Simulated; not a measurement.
**Sr2GaSbO6 (I4/m): band gap by G0W0 on LDA**

Wanted: the gap of Sr2GaSbO6 (I4/m) with a many-body correction, and the time that it takes.

Main program and level: unnamed code; LDA, then G0W0 on it, plane waves, PAW.

### 1. Starting point

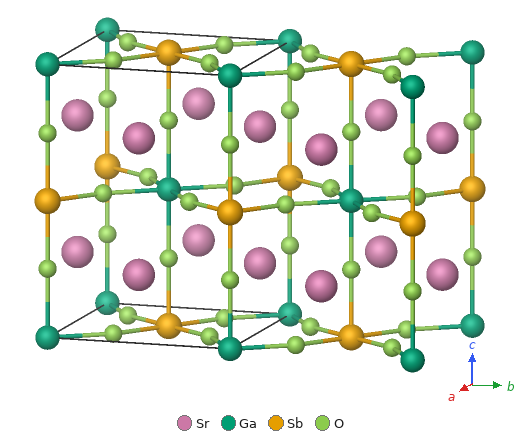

The cell as given, slightly off an axis (strontium pink, gallium teal, antimony orange, oxygen green). 1×2×1 cells are drawn. This picture shows the conventional cell, with its axes. Some periodic images of atoms are drawn too.

The cell and positions are those that the Materials Project relaxed with its own functionals (PBE, PBE+U or r2SCAN), kept fixed. At the settings of the band run the largest force is still 0.06 eV/Å. Spin-orbit coupling is left out unless a step names it.

The logs state that the PAW files were generated under PBE.

### 2. Bands along the symmetry lines

Levels along a band path and on the mesh show where this functional puts the band edges.

This step: DFT, LDA, plane waves, PAW; PAW set soft_1.

input.yaml

```yaml
crystal:
  lattice:
    - [-2.797294, 2.797294, 4.052986]
    - [2.797294, -2.797294, 4.052986]
    - [2.797294, 2.797294, -4.052986]
  atoms:
    - { symbol: Sr, position: [0.75, 0.25, 0.5] }
    - { symbol: Sr, position: [0.25, 0.75, 0.5] }
    - { symbol: Ga, position: [0.0, 0.0, 0.0] }
    - { symbol: Sb, position: [0.5, 0.5, 0.0] }
    - { symbol: O, position: [0.791948, 0.708613, 0.500561] }
    - { symbol: O, position: [0.291387, 0.791948, 0.083335] }
    - { symbol: O, position: [0.708613, 0.208052, 0.916665] }
    - { symbol: O, position: [0.208052, 0.291387, 0.499439] }
    - { symbol: O, position: [0.747908, 0.747908, 0.0] }
    - { symbol: O, position: [0.252092, 0.252092, 0.0] }
kpoints:
  mp_grid: { grid: [6, 6, 6] }
  band_path:
    path:
      - [[0.0, 0.0, 0.0], [0.0, 0.0, 0.5], [0.25, 0.25, 0.25], [0.0, 0.5, 0.0], [0.0, 0.0, 0.0], [0.5, 0.5, -0.5], [0.36908746, 0.63091254, -0.36908746]]
      - [[-0.36908746, 0.36908746, 0.36908746], [0.0, 0.0, 0.0]]
      - [[0.0, 0.0, 0.5], [-0.23817492, 0.23817492, 0.5]]
      - [[0.5, 0.5, -0.23817492], [0.5, 0.5, -0.5]]
    npoints: 10
hamiltonian:
  xc: lda
  pseudopotentials: { kind: paw, paw: { folder: soft_1 }, xc_functional: pbe }
scf:
  occupations: { method: fermi_dirac, width: 0.02 }
  n_extra_bands: 7
output:
  eigenvalues: true
  forces: true
  stress: true
  write_density: true
  write_potential: true
  elf: true
  volumetric_format: npy
```

The run is started by

```
dft run input.yaml --threads 2 --pin off --max-ram 92160MiB --backend cuda --events-out ev --progress --plain --runs-dir out --devices 1 --max-vram 13GiB
```

Numbers of over 12 decimals in the logs are rounded to 6 here.

The log of the run:

```text
scf.n_extra_bands = 7 over 42 filled bands (N_el = 84.0): the run solves 49 bands
GPUs: using 1 of 1 available (devices: 1).
Engine: dft, x86_64-unknown-linux-gnu
Pseudopotentials: kind: paw
Pseudopotential: Sr, paw, valence charge 10, recommended cutoff 420 eV (normal), soft_1/Sr.paw
Pseudopotential: Ga, paw, valence charge 13, recommended cutoff 420 eV (normal), soft_1/Ga.paw
Pseudopotential: Sb, paw, valence charge 15, recommended cutoff 420 eV (normal), soft_1/Sb.paw
Pseudopotential: O, paw, valence charge 6, recommended cutoff 420 eV (normal), soft_1/O.paw
Functional definition: SPW92
  exchange = slater_x
  correlation = pw_c
device memory: the entry about to start is reckoned to put 2.5 GiB on a device that reports 21.8 GiB free (of which the cap on the GPU budget leaves the run 13.0 GiB)
GPU FFT provider: cuFFT
GPU libraries: cuBLAS 13.8.2, cuFFT 12.4.0, cuSOLVER 12.3.4
Crystal: 10 atoms, lattice volume = 126.856 Å³
Basis set: ecut = 420 eV, 2469 PW (Γ)
Bands: 49, of which v1, the nominal top of the filled ones, is band 42 counted from 1 (41 counted from 0)
Symmetry: 8 space group operations
Space group: I4/m (ITA 87), of the structure as read, at distance tolerance 5.0e-5 Å
k-points: 36 of 216
Non-local potential: Sr, projectors of the file, l = 0: 3, l = 1: 2, l = 2: 2
Non-local potential: Ga, projectors of the file, l = 0: 2, l = 1: 2, l = 2: 3, l = 3: 1
Non-local potential: Sb, projectors of the file, l = 0: 2, l = 1: 2, l = 2: 2, l = 3: 1
Non-local potential: O, projectors of the file, l = 0: 2, l = 1: 2, l = 2: 1
PAW form: soft (Blöchl's): semilocal exchange-correlation on the pseudo side does not see the compensation charge
PAW frozen core: Sr, regenerated for the run's functional, and the local potential with it (the file was generated under x = pbe(κ = 0.804, μ = 0.219515), c = pbe(β = 0.066725))
PAW frozen core: Ga, regenerated for the run's functional, and the local potential with it (the file was generated under x = pbe(κ = 0.804, μ = 0.219515), c = pbe(β = 0.066725))
PAW frozen core: Sb, regenerated for the run's functional, and the local potential with it (the file was generated under x = pbe(κ = 0.804, μ = 0.219515), c = pbe(β = 0.066725))
PAW frozen core: O, regenerated for the run's functional, and the local potential with it (the file was generated under x = pbe(κ = 0.804, μ = 0.219515), c = pbe(β = 0.066725))
PAW one-centre angular grid: Sr, 110 points (default); XC on 64 Gauss nodes
PAW one-centre angular grid: Ga, 590 points (default); XC on 64 Gauss nodes
PAW one-centre angular grid: Sb, 590 points (default); XC on 64 Gauss nodes
PAW one-centre angular grid: O, 110 points (default); XC on 64 Gauss nodes
Initial density: superposition of atomic densities (chi_scale 0.1, normalization cell, long waves kept (reshape's long-wave potential 0.00 eV rms))
Initial wavefunctions: pseudopotential atomic-orbital guess
GPU buffer pool allocated for 64000 grid points (all kernels)
GPU transforms: local potential and band sums: pruned to the plane-wave sphere, on 40×40×40
Functional: x = slater, c = lda
SCF iter   1: F=—  HF=-20273.840118 eV  |F-HF|=—  |Δ(HF+E_count)|=         —  Δρ=7.36e-2  dr2=6.74e0  ethr=3.10e-3  ⟨swp⟩=10.4  Hψ=9404  notcnv=0  defer=1
preconditioner: auto → Resta (q_TF=auto, 2.547 Å⁻¹)  ε∞=4.0  [insulator: Δε(μ)=1.894 eV  Ē_g=16.981 eV  σ=0.020 eV  W_gap=1.00  n_scr=26 (ndim 8)  ℏωp=29.5 eV  f_vac=0.000  D(μ)=0.00/eV (n_scr^D=0)  ε∞_Penn≈4.0]
SCF iter   2: F=—  HF=-20271.989231 eV  |F-HF|=—  |Δ(HF+E_count)|=    1.85e0  Δρ=3.66e-2  dr2=1.95e0  ethr=3.10e-3  ⟨swp⟩=4.0  Hψ=3520  notcnv=0  defer=68
SCF iter   3: F=—  HF=-20271.308850 eV  |F-HF|=—  |Δ(HF+E_count)|=   6.80e-1  Δρ=1.77e-2  dr2=2.96e-1  ethr=2.33e-3  ⟨swp⟩=4.5  Hψ=4042  notcnv=0  defer=71
SCF iter   4: F=—  HF=-20271.199283 eV  |F-HF|=—  |Δ(HF+E_count)|=   1.10e-1  Δρ=4.51e-3  dr2=1.88e-2  ethr=3.53e-4  ⟨swp⟩=4.2  Hψ=3446  notcnv=0  defer=71
SCF iter   5: F=—  HF=-20271.196300 eV  |F-HF|=—  |Δ(HF+E_count)|=   2.98e-3  Δρ=1.87e-3  dr2=3.33e-3  ethr=2.24e-5  ⟨swp⟩=4.0  Hψ=3592  notcnv=0  defer=71
SCF iter   6: F=—  HF=-20271.195216 eV  |F-HF|=—  |Δ(HF+E_count)|=   1.08e-3  Δρ=5.44e-4  dr2=3.18e-4  ethr=3.97e-6  ⟨swp⟩=2.1  Hψ=3071  notcnv=0  defer=71
SCF iter   7: F=—  HF=-20271.195218 eV  |F-HF|=—  |Δ(HF+E_count)|=   2.37e-6  Δρ=1.75e-4  dr2=2.92e-5  ethr=3.78e-7  ⟨swp⟩=2.0  Hψ=2677  notcnv=0  defer=71
SCF iter   8: F=—  HF=-20271.195225 eV  |F-HF|=—  |Δ(HF+E_count)|=   6.57e-6  Δρ=6.00e-5  dr2=3.42e-6  ethr=3.48e-8  ⟨swp⟩=2.0  Hψ=2914  notcnv=0  defer=71
SCF iter   9: F=—  HF=-20271.195226 eV  |F-HF|=—  |Δ(HF+E_count)|=   7.04e-7  Δρ=1.69e-5  dr2=2.68e-7  ethr=4.07e-9  ⟨swp⟩=2.1  Hψ=2809  notcnv=0  defer=71
SCF iter  10: F=-20271.195226 eV  HF=-20271.195226 eV  |F-HF|=6.79e-9  |Δ(HF+E_count)|=   6.39e-8  Δρ=3.22e-6  dr2=1.64e-8  ethr=1.19e-10  ⟨swp⟩=22.1  Hψ=17068  notcnv=0
SCF 1 converged in 10 iterations: F = -20271.195226 eV  dr2 = 1.64e-8
  greatest PAW one-centre occupation: 0.999 electrons in one spin orbital (limit 2), on the Sb atom at site 3 (counted from 0), in its partial waves of l = 2
device memory: the entry about to start is reckoned to put 2.1 GiB on a device that reports 33.4 GiB free (of which the cap on the GPU budget leaves the run 13.0 GiB)
NSCF: frozen V_eff on 94 k-points
SCF converged after 10 iterations
Free energy (F): -20271.195226 eV
Harris-Foulkes:  -20271.195226 eV  (|F-HF|=6.79e-9)
Internal energy: -20271.195226 eV  (E = F + TS)
E sigma→0 (E₀):  -20271.195226 eV
Fermi energy:    9.565021 eV
--- Per-component energies (eV) ---
  E_band       = -248.915331
  E_kinetic    = 1751.302104
  E_local      = -5872.553676  (includes V_loc(G=0)·N_el)
  E_nonlocal   = 1113.890857
  E_hartree    = 2456.464788
  E_xc         = -930.619370
  E_vxc        = -1002.320657  (∫ρ·V_xc dr)
  E_paw        = -12422.529204  (= ΣΔE_a)
  E_vpaw       = -1152.164680  (= ΣTr[D̂ρ^β])
  E_aug_tail   = 0.004541  (compensation charges beyond the density's cutoff)
  E_ewald      = -6370.612356
  E_core_change = 3.457091  (= ΣΔE_core)
  E_smearing   = -0.000000  (= −TS)
  E_closure    = 0.000000  (closes the sum)
  Σ components = -20271.195226   (vs F -20271.195226, Δ=0.00e0)
--- Forces (eV/Å), atoms counted from 1 ---
  atom   1  Sr     0.00000000     0.00000000     0.00000000
  atom   2  Sr     0.00000000     0.00000000     0.00000000
  atom   3  Ga     0.00000000    -0.00000000     0.00000000
  atom   4  Sb    -0.00000000    -0.00000000    -0.00000000
  atom   5  O     -0.01106221    -0.01448674     0.00000000
  atom   6  O     -0.01448674     0.01106221     0.00000000
  atom   7  O      0.01448674    -0.01106221     0.00000000
  atom   8  O      0.01106221     0.01448674     0.00000000
  atom   9  O      0.00000000    -0.00000000    -0.05992741
  atom  10  O      0.00000000     0.00000000     0.05992741
  max |Σ_I F_I| component: 6.94e-18 eV/Å
--- Stress (GPa, compression-positive) ---
      -10.749362       0.000000       0.000000
       -0.000000     -10.749362       0.000000
        0.000000      -0.000000     -10.939759
  P = ⅓ Tr σ = -10.8128 GPa (-108.128 kbar)
--- Band table (eV; the first three rows and the last of 36) ---
  k-point 0: bands = [... 38 lower, 8.3307, 8.3307, 8.9368, 8.9368, 10.1453, 14.3518, 14.5937, 14.7209, ... 3 higher]
  k-point 1: bands = [... 38 lower, 8.2489, 8.3978, 8.6240, 8.9395, 10.8339, 14.7627, 15.0058, 15.0202, ... 3 higher]
  k-point 2: bands = [... 38 lower, 8.0288, 8.0496, 8.2221, 8.9309, 12.3129, 15.5993, 15.7652, 15.8771, ... 3 higher]
  k-point 35: bands = [... 38 lower, 7.8916, 8.1095, 8.1095, 8.9026, 13.4380, 15.7789, 15.8671, 16.0599, ... 3 higher]
```

Run time: 11 s. Hardware: 1 × NVIDIA H100 80GB HBM3 (shared by 6 runs) with 2 threads of AMD EPYC 7R13 (Zen 3), shared host; peak memory 1 GiB.

The column dr2 measures how far the density is from self-consistency, as an energy; F and HF (Harris–Foulkes) agree once it is small.

This step gave:

- pressure: -10.81 GPa
- filled bands: 42
- gap: 1.206 eV
- valence top at: k = (0.000, 0.000, 0.167)
- conduction bottom at: Γ
- least direct gap: 1.209 eV

Over mesh and path the gap is 1.206 eV, from k = (0.000, 0.000, 0.167) to k = Γ. The least direct gap found is 1.209 eV, at k = Γ. The pressure in this cell is -11 GPa; the cell is kept.

The electronic bands at the labelled points (eV, zero at the top of the highest nominally filled band):

```
     point  band 39  band 40  band 41  band 42  band 43  band 44  band 45  band 46
         Γ    -0.61    -0.61     0.00     0.00     1.21     5.41     5.65     5.78
         X    -1.11    -1.08    -0.84    -0.02     4.32     7.14     7.14     7.36
         P    -1.06    -0.90    -0.48    -0.48     4.57     5.93     7.56     7.56
         N    -0.58    -0.56    -0.49    -0.39     3.78     4.77     7.06     7.17
         Γ    -0.61    -0.61     0.00     0.00     1.21     5.41     5.65     5.78
         M    -1.05    -0.83    -0.83    -0.04     4.50     6.84     6.93     7.12
         S    -1.00    -0.77    -0.73    -0.21     4.58     5.92     7.14     7.18
jump to S0    -1.00    -0.77    -0.73    -0.21     4.58     5.92     7.14     7.18
         Γ    -0.61    -0.61     0.00     0.00     1.21     5.41     5.65     5.78
 jump to X    -1.11    -1.08    -0.84    -0.02     4.32     7.14     7.14     7.36
         R    -1.02    -0.96    -0.48    -0.40     4.64     6.00     7.33     7.54
 jump to G    -1.02    -0.96    -0.48    -0.40     4.64     6.00     7.33     7.54
         M    -1.05    -0.83    -0.83    -0.04     4.50     6.84     6.93     7.12
```

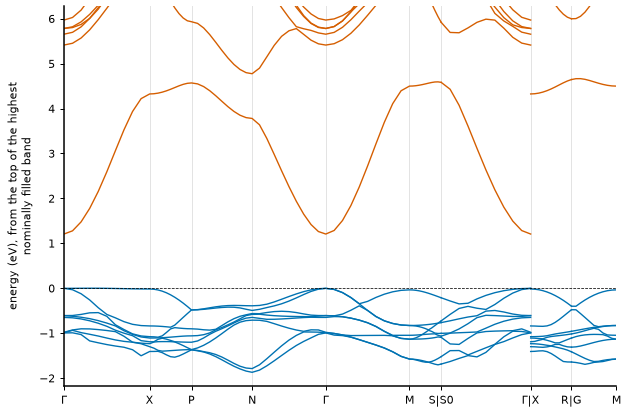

Electronic bands along the path; lines of filled and empty bands in two colours.

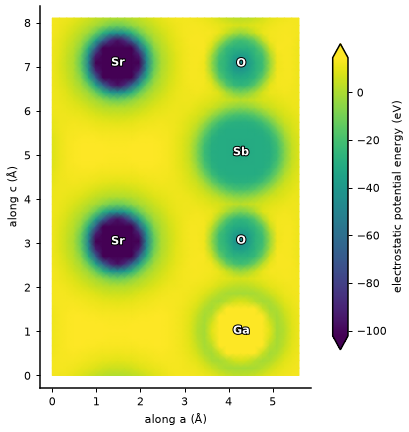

Electrostatic potential energy in the ac plane of the conventional cell at fractional y = 0.000, with atoms of Sr and Ga and Sb and O within 0.2 Å of it. With pseudopotentials it is smooth inside the atoms' cores, unlike the true potential. The map starts off the cell's origin, so that atoms lie inside it.

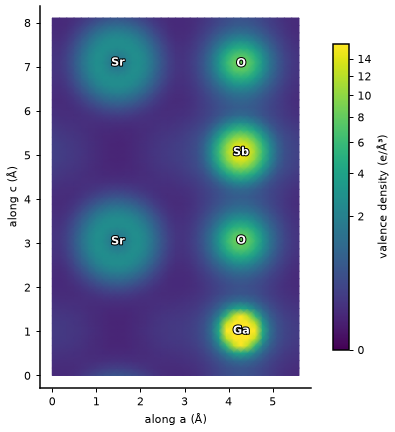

Valence density in the ac plane of the conventional cell at fractional y = 0.000, with atoms of Sr and Ga and Sb and O within 0.2 Å of it. It is the smooth field of the valence electrons, not physical close to the nuclei. The map starts off the cell's origin, so that atoms lie inside it. The colour scale is stretched toward low values.

(Continued in part 2 of 3.)

[Paths, hosts, dates, memory and timing lines, banners, echoed tables and standing remarks are left out of the program output.]

[Logs are printed without paths, hosts, clocks, repeated set-up lines and the standing remarks that a program may print on its own settings, such as how far it seeks lower states.]

[Runs of the session that timed out or met a known fault of the program may be left out.]

[Cells called generated may have been cut or substituted from an entry of the Crystallography Open Database or the Materials Project.]

[Hosts, paths, dates, database ids (printed as entryN), source tags and the programs' standing remarks are cut or masked in the printed files.]

[Where an RPA ε∞ is given, it is that of the G0W0 mesh and is not shown converged in it. Names of k-points follow the symmetry that the program found, which can be lower than the space group named. Band edges on a path are those of the sampled points; other points can move an edge, and change direct to indirect where valleys lie close.]

[Hybrid gaps are those of their k-mesh and are not shown converged in it.]
